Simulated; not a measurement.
# Atoms in CaCd

CaCd in the cubic space group Pm3̄m, with a = 3.770 Å. The picture shows the structure after relaxing cell and atoms with PBEsol.

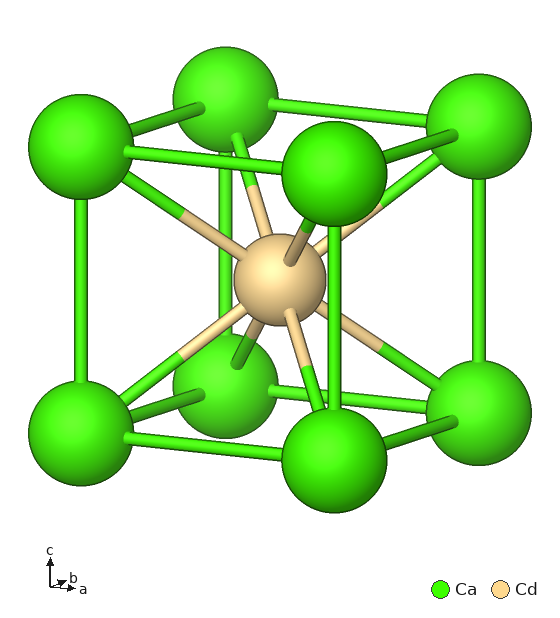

Around each Ca lie eight Cd and six Ca, eight at 3.26 Å and six at 3.77 Å. Each Cd has eight Ca neighbours, 3.26 Å away, at the corners of a regular cube.

The conventional cell holds 1 formula unit in 53.6 Å³, which makes a density of 4.73 g/cm³. Whether CaCd takes this structure at room conditions isn't tested here.

The run (cell relaxation, PBEsol, CaCd, 2 atoms, k-mesh 10×10×10, cutoff 420 eV) took 11 s on 1 thread of Arm Neoverse V2, shared host.
